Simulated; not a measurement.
# V_Al-H in Al2O3 (R-3c), charge −2, part 2 of 2

Aim: the structure, spin and electronic states of V_Al-H in Al2O3 (R-3c) with charge −2. The model is a cell of 80 host atoms with 1 Al taken out and 1 H put in.

Plane-wave PAW DFT, PBEsol; relaxation and single points of a defect supercell at fixed charge in a uniform background.

So far: The starting structure; Relaxing the atoms, PBEsol.

## Step 2: Relaxing the atoms, PBEsol (continued)

Level of this step: plane-wave PAW DFT, PBEsol; relaxation of all atoms of a defect supercell at fixed charge in a uniform background; PAW set soft_1.

Step by step:

```csv
step,energy less that of the first step (eV),largest force component (eV/Å)
1,0.0000,3.5579
2,-1.8312,2.5439
3,-2.9364,0.6667
4,-3.0463,0.2805
5,-3.0542,0.2581
6,-3.0569,0.0290
7,-3.0573,0.0177
```

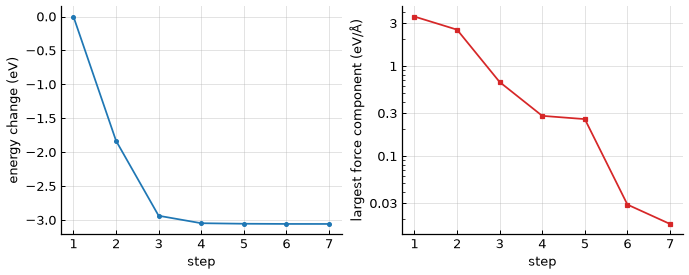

Energy and largest force along the relaxation.

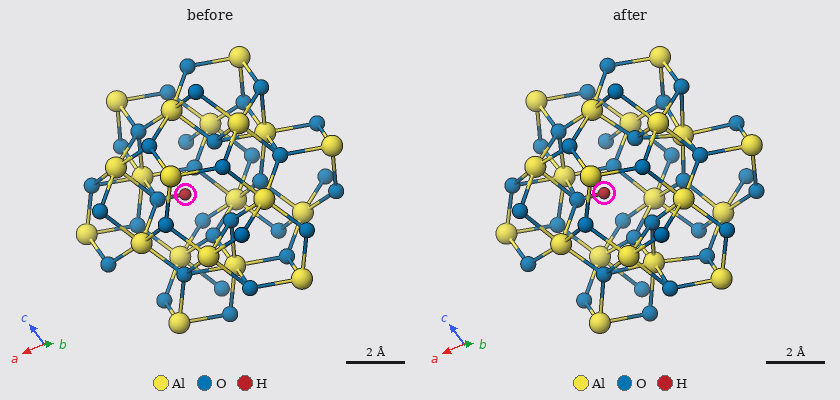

Before and after: the atoms that start within 5 Å of the centre. H80, which moves most, is ringed if it is among them.

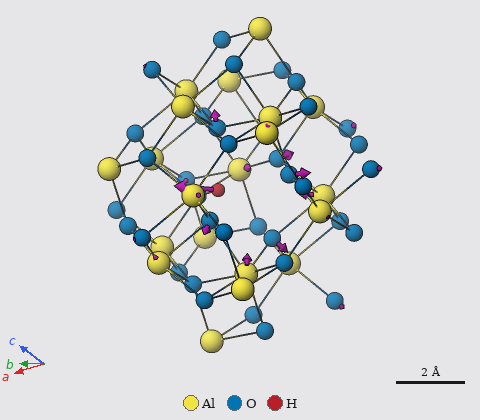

Displacements in the relaxation from the typed sites near the centre, exaggerated, the mean shift taken out; the longest in the cell stands for 0.39 Å.

The atoms that moved most (Å, from the sites as typed, ahead of the random displacement, the mean shift of all atoms taken out):

```csv
atom,dx,dy,dz,length
H80,-0.092,0.045,0.377,0.390
Al1,0.003,-0.001,0.157,0.157
O24,-0.082,-0.001,-0.126,0.150
O17,0.047,-0.071,-0.108,0.138
O46,0.041,0.065,-0.111,0.135
Al32,0.106,0.068,0.005,0.126
Al62,0.007,-0.118,0.000,0.118
O19,-0.069,-0.087,0.037,0.117
```

The largest force component ends at 0.0177 eV/Å, within the tolerance of 0.02 eV/Å. The energy fell by 3.06 eV, counted from the randomly displaced start.

The atoms nearest to the centre after the run:

```csv
atom,distance (Å)
H80,1.031
O48,1.885
O19,1.969
O25,1.969
O17,2.108
O46,2.112
O24,2.114
Al1,2.499
```

Neighbours of the added atoms: H80: O48 1.00, O25 2.15, O19 2.22 Å.

## Step 3: Single point

The relaxed structure is kept and the sampling changed to a 2×2×2 shifted mesh. This run also reports how far each state near the gap is spread, and the spin density at the nuclei.

The sampling is now a 2×2×2 shifted mesh.

Contents of qm2_M2.point/input.yaml:

```yaml
crystal:
  checkpoint: "../qm2_M2.relax.run"
  host: checkpoint
total_charge: -2
basis:
  ecutwfc: 420
  xc_grid: 2
hamiltonian:
  xc: pbesol
  pseudopotentials: { kind: paw, paw: { folder: soft_1 }, xc_functional: pbe }
kpoints:
  mp_grid: { grid: [2, 2, 2], shift: [0.5, 0.5, 0.5] }
magnetization:
  spin_polarized: true
  initial_magnetization: 2
  spin_locking: { lock_magnetization: hard }
scf:
  occupations: { method: fermi_dirac, width: 0.01 }
  max_iter: 60
output:
  forces: true
  eigenvalues: true
  charged_corrections:
    epsilon: [3.29, 3.29, 3.26]
    static_epsilon: [9.66, 9.66, 11.75]
    defect_position: [0.426023, 0.426023, 0.426023]
  eigenstates: { localisation: true }
  populations: true
  efg: {}
checkpoint:
  read: "../qm2_M2.relax.run"
  write: "../qm2_M2.point.run"
  compress: false
  write_wavefunctions: false
  write_every: 100000
```

Run with:

```console
> dft run input.yaml --threads 4 --pin off --max-ram 7536MiB --backend cpu --events-out ev --progress --plain --runs-dir out
```

Numbers of over 12 decimals in the logs are rounded to 6 here.

Log:

```text
[...]
crystal.checkpoint: the structure is that of <dir>, a `relax` run, at its step 7: its result, under pbesol at a charge of -2 e; 80 atoms read, 0 with a starting moment; crystal.structure_sha256 for this input is
[...]
Crystal: 80 atoms, lattice volume = 684.717 Å³
Basis set: ecut = 420 eV, 13355 PW (Γ), exchange–correlation on 144×144×144 points (8 copies of the dense FFT grid, shifted against one another)
Bands: 273, of which v1, the nominal top of the filled ones, is band 192 counted from 1 (191 counted from 0)
Symmetry: 1 space group operations
[...]
k-points: 4 of 8 (time reversal used)
[...]
Stability of the state it starts from, as read at its close in the collinear treatment: not read negative (Ritz values of 1 − χ₀K, real part plus size of imaginary part, from 1.0 to 1.2, by its mixing steps under no symmetry); [...]
Starting moments: Σ|m| = 2 μB on 80 of 80 sites; this step starts from the density that it was given
[...]
iter 1 solved again at ethr=1.46e-5 eV; its pass at ethr=3.10e-3 eV (dr2=5.62e-2 eV) is discarded
[...]
SCF iter  15: F=-43291.049334 eV  HF=-43291.049334 eV  |F-HF|=6.11e-10  |Δ(HF+E_count)|=  8.73e-11  Δρ=2.87e-7 (↑1.05e-7 ↓2.87e-7)  dr2=9.12e-10  dr2_m=1.09e-10  M=2.000 μB ∫|m|=2.013 μB  ethr=1.00e-12  ⟨swp⟩=2.0  Hψ=3613  notcnv=0
SCF 1 converged in 15 iterations: F = -43291.049334 eV  dr2 = 9.12e-10
[...]
SCF converged after 15 iterations
[...]
Magnetization: 2.0000 μB (193.0000 up, 191.0000 down)
Absolute magnetization: 2.0133 μB (∫|ρ↑−ρ↓|, with the PAW one-centre terms)
[...]
Per-site moments (μB) at R_I (Å): [(0.00147938, 0.769409), (0.00383467, 0.765385), (0.00406584, 0.764427), [... 77 left out ...]
Free energy (F): -43291.049334 eV
[...]
Internal energy: -43291.044956 eV  (E = F + TS)
E sigma→0 (E₀):  -43291.047145 eV
Entropy (-TS):   -0.004377 eV (-0.055 meV/atom)
Fermi energy:    11.089180 (↑ 14.735535, ↓ 7.672144) eV
[...]
--- Forces (eV/Å), atoms counted from 1 ---
  atom   1  Al     0.00055354    -0.00184728    -0.02240747
  atom   2  Al    -0.01297809    -0.00424988     0.01824077
  [... 14 atoms left out ...]
  atom  17  O      0.01421838     0.00796340    -0.00686705
  [... 1 atom left out ...]
  atom  19  O     -0.00717222     0.00991733    -0.02201770
  [... 4 atoms left out ...]
  atom  24  O      0.01801849    -0.00224501     0.00689409
  atom  25  O      0.00688382    -0.01303176    -0.01318207
  [... 6 atoms left out ...]
  atom  32  Al     0.00623544    -0.01017006     0.03895833
  [... 13 atoms left out ...]
  atom  46  O     -0.00728708    -0.01004435    -0.00022278
  [... 1 atom left out ...]
  atom  48  O      0.02718430    -0.01507758    -0.00726001
  [... 13 atoms left out ...]
  atom  62  Al    -0.02316649    -0.00271909     0.09321298
  [... 17 atoms left out ...]
  atom  80  H     -0.03680857     0.01205875    -0.00088233
  max |Σ_I F_I| component: 6.78e-6 eV/Å
--- PAW observables at the nuclei: V_zz in 10²¹ V/m², potentials from the cell's mean, atoms counted from 1 ---
  atom   1  Al V_zz =    +0.357153   η = 0.4422   by run symmetry: allowed
            electrostatic potential = -1231.631821 V   contact ρ = 10081.757012 e/Å³   contact ρ_s (e/Å³): all electrons +0.210450, valence +0.215354
  [... 30 lines on atoms farther from the defect left out ...]
  atom  17  O  V_zz =    -2.860335   η = 0.8664   by run symmetry: allowed
[...]
atom  19  O  V_zz =    -2.966618   η = 0.4494   by run symmetry: allowed
[...]
atom  24  O  V_zz =    +2.356535   η = 0.9008   by run symmetry: allowed
[...]
atom  25  O  V_zz =    -2.996996   η = 0.2954   by run symmetry: allowed
[...]
atom  32  Al V_zz =    -0.866474   η = 0.8460   by run symmetry: allowed
[...]
atom  46  O  V_zz =    -2.660951   η = 0.8751   by run symmetry: allowed
[...]
atom  48  O  V_zz =    +9.513432   η = 0.4974   by run symmetry: allowed
[...]
atom  62  Al V_zz =    +0.928242   η = 0.8775   by run symmetry: allowed
[...]
atom  80  H  V_zz =    +3.195763   η = 0.0387   by run symmetry: allowed
[...]
F Makov-Payne    = n/a  (the rows are of the electrons' constant alone; dft place-levels tells what screens the charge)
[...]
--- Band table (eV; the first three rows and the last of 8) ---
[...]
[... further k-points left out ...]
--- Löwdin populations: 80 sites ---
  site symbol       q [e]    m [muB]
     0     Al      1.7765     0.0079
     1     Al      1.7748     0.0174
  [... 14 atoms left out ...]
    16      O      6.7738     0.1229
  [... 1 atom left out ...]
    18      O      6.7408     0.2059
  [... 4 atoms left out ...]
    23      O      6.7670     0.1319
    24      O      6.7483     0.1892
  [... 6 atoms left out ...]
    31     Al      1.7666     0.0105
  [... 13 atoms left out ...]
    45      O      6.7791     0.1172
  [... 1 atom left out ...]
    47      O      6.6664     0.0108
  [... 13 atoms left out ...]
    61     Al      1.7697     0.0112
  [... 17 atoms left out ...]
    79      H      0.6000     0.0091
  spilling = 0.008004 (of n_electrons = 384.000000)
```

The job ended after 2.4 min (4 threads of Intel Xeon Platinum 8259CL at 2.50GHz (Skylake/Cascade Lake), shared host; peak memory 4 GiB; 8.5 min of CPU time).

Reading the cycles: dr2 is the Hartree energy of the density residual (eV), the measure of convergence; HF is the Harris–Foulkes estimate of the energy, which meets the free energy F at convergence.

Under PBEsol at a 2×2×2 shifted mesh the largest force component on this structure is 0.09 eV/Å.

States next to the filling edge at the first k-point, on the run's own zero (eigenstates.tsv). The participation number counts the atoms that a state is spread over, of 80; bands count from 0.

```csv
spin,band,energy (eV),occupation,participation,largest share on,share
down,185,7.124,1.00,41.7,O9,0.05
down,186,7.159,1.00,34.8,O8,0.07
down,187,7.281,1.00,16.0,O25,0.18
down,188,7.533,1.00,9.0,O17,0.24
down,189,7.577,1.00,9.0,O46,0.22
down,190,7.635,0.97,4.6,O24,0.44
down,191,7.750,0.00,8.9,O19,0.21
down,192,13.654,0.00,79.0,O57,0.02
down,193,15.123,0.00,78.1,H80,0.02
down,194,16.120,0.00,47.7,H80,0.08
down,195,16.234,0.00,47.3,H80,0.09
up,187,7.160,1.00,37.2,O25,0.06
up,188,7.331,1.00,16.8,O25,0.14
up,189,7.340,1.00,15.4,O24,0.14
up,190,7.398,1.00,9.6,O46,0.23
up,191,7.463,1.00,10.5,O24,0.24
up,192,13.596,1.00,78.9,O57,0.02
up,193,15.062,0.00,78.0,H80,0.02
up,194,16.056,0.00,39.7,H80,0.10
up,195,16.172,0.00,49.3,H80,0.08
up,196,16.322,0.00,69.8,O44,0.03
up,197,16.342,0.00,69.3,Al52,0.03
```

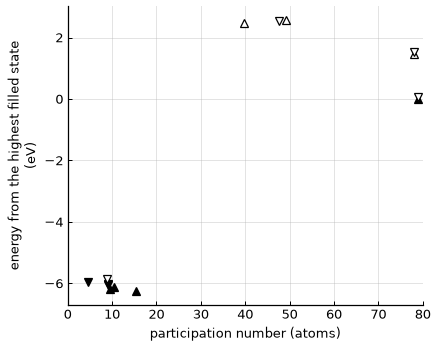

States next to the filling edge at the first k-point: energy against spread. Filled marks are occupied, open marks empty; triangles up and down are the spins.

Valence electrons by atom (Löwdin), nearest atoms first, with the excess over far atoms of the same element, which can also hold differences between inequivalent host sites (the log counts sites from 0):

```csv
atom,distance from the centre (Å),electrons,excess
H80,1.03,0.600,-
O48,1.89,6.666,-0.116
O19,1.97,6.741,-0.042
O25,1.97,6.748,-0.034
O17,2.11,6.774,-0.009
O46,2.11,6.779,-0.003
O24,2.11,6.767,-0.015
Al1,2.50,1.777,0.001
```

The largest moments in the atoms' spheres: O19 0.16, O25 0.15, O24 0.10, O17 0.10, O46 0.09, O78 0.05 μB.

Isotropic hyperfine couplings from the contact spin densities (Fermi contact term with core polarisation, no dipolar part), the largest:

```csv
atom,isotope,distance from the centre (Å),contact spin density (e/Å³),A (MHz)
Al53,27Al,3.53,0.599,51.7
Al71,27Al,7.00,0.549,47.5
Al60,27Al,5.45,0.535,46.2
Al73,27Al,5.90,0.527,45.5
Al72,27Al,3.85,0.519,44.8
Al12,27Al,5.55,0.514,44.4
Al41,27Al,5.11,0.513,44.3
Al50,27Al,5.46,0.510,44.1
Al40,27Al,3.28,0.510,44.0
Al31,27Al,4.77,0.507,43.7
```

From the caveats of place-levels on the PBEsol run of this state at a 2×2×2 shifted mesh, each cut to its opening words:

- charge −2 (2 μB): it parts from the run at its places by a charge that spreads by about 3.1 Å along one vector (1.4 Å or more is wide), by its potential at epsilon [3.29, 3.29, [...]
- charge −2 (2 μB): its displacements don't fall off away from the defect: farther atoms stand 0.013 Å off the host's places
- charge −2 (2 μB): its moments are held at its close (magnetization.spin_locking), by a field of 3.409 eV a Bohr magneton, and its energy and levels are of the state that this [...]

## Step 4: Summary of results

| Property | Result |
| --- | --- |
| charge | −2 |
| total moment | 2.00 μB, locked in the input |
| energy over the lowest state of this charge, uncorrected | 6.51 eV |
| energy gained in the first finished relaxation of this state as set up | 3.06 eV, from the start as set up |
| largest displacement from the places given at the start | 0.39 Å |
| atoms nearest to the centre | H 1.03, O 1.89, O 1.97, O 1.97, O 2.11, O 2.11, O 2.11 Å |
| states at the filling edge | filled in part |
| largest moment in an atom's sphere | 0.16 μB on O19; 1 other comes within a tenth of that |

At charge −2 the cell relaxes by 3.06 eV from its start (a figure that depends in part on that start) in its first finished relaxation; after the last one (PBEsol) atoms stand up to 0.39 Å from the places given at the start. place-levels (PBEsol) holds charge −2 at 0 μB (lowest) and 2 μB (6.37 eV over the lowest), and puts (−1/−2) at 1.17 eV above the valence top, with a gap of 6.04 eV. Another run of this charge, with another spin or start, lies 6.51 eV lower under PBEsol at a 2×2×2 shifted mesh, so this is not the ground state. The energy fell by 3.057 eV from the randomly displaced start; against the sites as typed, H80 ends farthest off, by 0.39 Å, once the mean shift is taken out. Under PBEsol at a 2×2×2 shifted mesh, some levels at the filling edge are filled in part, under a smearing of 0.01 eV. Under PBEsol the spin or a carrier reads as spread out; as far as it is, those hyperfine couplings shrink as the cell grows and aren't those of a centre alone. Limits: PBEsol makes the gap too small and tends to spread out bound carriers.

[Logs are printed without paths, hosts, clocks, repeated set-up lines and the standing remarks that a program may print on its own settings, such as how far it seeks lower states.]

[Hosts, paths, dates, database ids (printed as entryN), source tags and the programs' standing remarks are cut or masked in the printed files.]

[A defect's name tells the site on which it was built; relaxed atoms can leave that site.]

[For some hosts the program warned that the k-mesh of the response run may be too coarse for force constants and the static dielectric constant; such warnings are not shown here.]
